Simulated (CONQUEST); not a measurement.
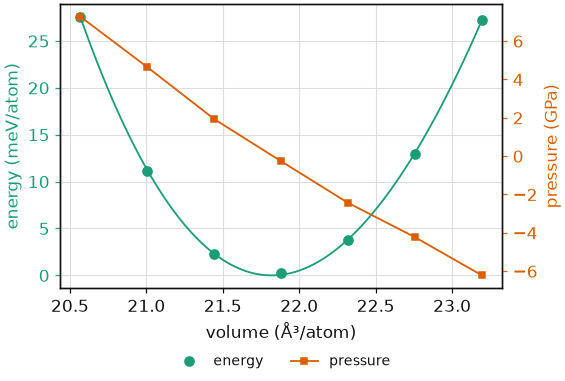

The figure shows the energy and pressure against volume for Hf, space group Fm-3m (No. 225).

Structure:
```cif
data_structure
_symmetry_space_group_name_H-M 'P 1'
_symmetry_Int_Tables_number 1
_cell_length_a 3.1396
_cell_length_b 3.1396
_cell_length_c 4.4400
_cell_angle_alpha 90.000
_cell_angle_beta 90.000
_cell_angle_gamma 90.000
_cell_volume 43.76
loop_
_atom_site_label
_atom_site_type_symbol
_atom_site_fract_x
_atom_site_fract_y
_atom_site_fract_z
_atom_site_occupancy
Hf1 Hf 0.00000 0.00000 0.00000 1
Hf2 Hf 0.50000 0.50000 0.50000 1
```

Method: DFT in numerical atomic orbitals with pseudopotentials, no spin polarisation; energies at scaled volumes of the given cell, shape and fractions fixed, counted from the fit's minimum, third-order Birch-Murnaghan fit (CONQUEST 1.3). Level: PBEsol.

```json
{"setting": "k mesh", "value": "9×9×6"}
{"setting": "occupations", "value": "Fermi–Dirac"}
{"setting": "smearing width", "value": "0.05 eV"}
{"setting": "potentials", "value": "PseudoDojo NC PBEsol"}
{"setting": "program settings", "value": "basis DZP, grid points 32,32,48"}
```

### What equilibrium volume and bulk modulus follow from the curve?

A third-order Birch–Murnaghan fit gives V0 = 21.82 Å³/atom, B0 = 112 GPa and B′ = 4.1.

### How does the pressure vary with volume?

It falls from 7.27 GPa at volume 20.57 Å³/atom to −6.22 GPa at 23.20 Å³/atom, and changes sign near 21.83 Å³/atom.

Cost: the PBEsol equation of state behind this took 9.9 min of wall time on one thread of AMD EPYC 7R43 (Zen 3). The host was shared with other jobs, which can slow a run.
